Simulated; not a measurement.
# Atomic motion in the optical modes of SnSe

SnSe in the orthorhombic space group Pnma. The arrows show how the atoms move in two of the vibrations at the zone centre; half a period later all arrows turn round. Modes computed with PBE by linear response (a plane-wave cutoff of 420 eV and 4 × 6 × 6 k-points), at the computed lattice constants.

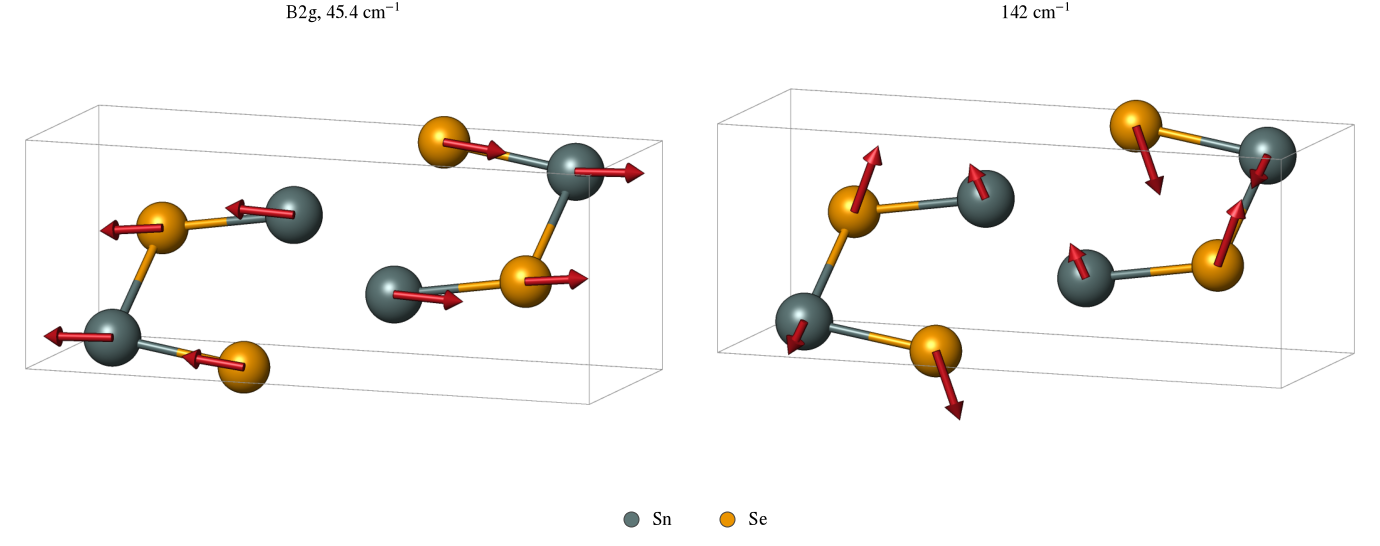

The B2g mode at 45.4 cm⁻¹: Sn has 64 % of the kinetic energy. The mode at 142 cm⁻¹: Se has 70 % of the kinetic energy.

Its layers are held together partly by dispersion forces, which PBE leaves out, so spacings and soft modes between them are uncertain.

Cost of the run (DFPT phonons, PBE, SnSe, 8 atoms, k-mesh 4×6×6, cutoff 420 eV): 7.1 s of wall time on 1 × NVIDIA GB200 with 16 threads of Arm Neoverse V2, shared host.
